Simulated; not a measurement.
# Structure of MoP

MoP in the hexagonal space group P6̄m2, with a = 3.191 Å and c = 3.157 Å. The picture shows the structure after relaxing cell and atoms with LDA.

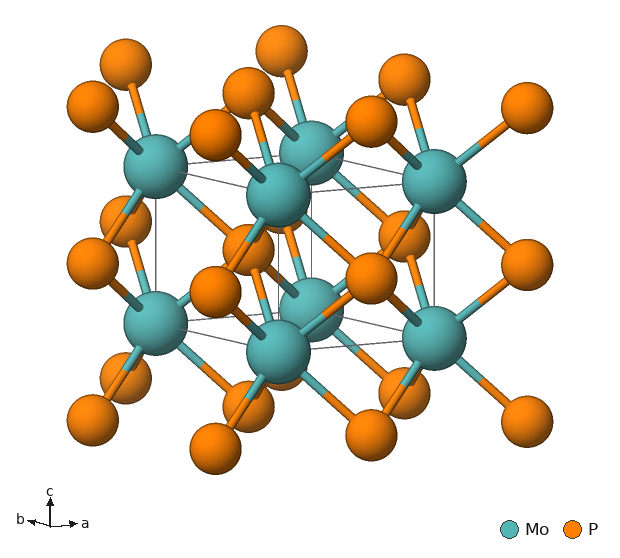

Thin lines mark the conventional cell. Atoms beyond the cell are drawn where they complete the neighbours of those inside.

## Read from the plot

1. How many P atoms surround each Mo, and how are they arranged?
2. And seen from P: to which atoms is it bound?
3. Which formula do these two numbers give?

## Answers

1. Six P, at the corners of a trigonal prism, 2.43 Å away.
2. To six Mo.
3. Each Mo has 6 bonds to P and each P has 6 to Mo, so there is 6/6 = 1 P for each Mo: MoP.

Measured cost: 58 s on 4 threads of Arm Neoverse V1, shared host (cell relaxation, LDA, MoP, 2 atoms, k-mesh 27×27×24, cutoff 420 eV).
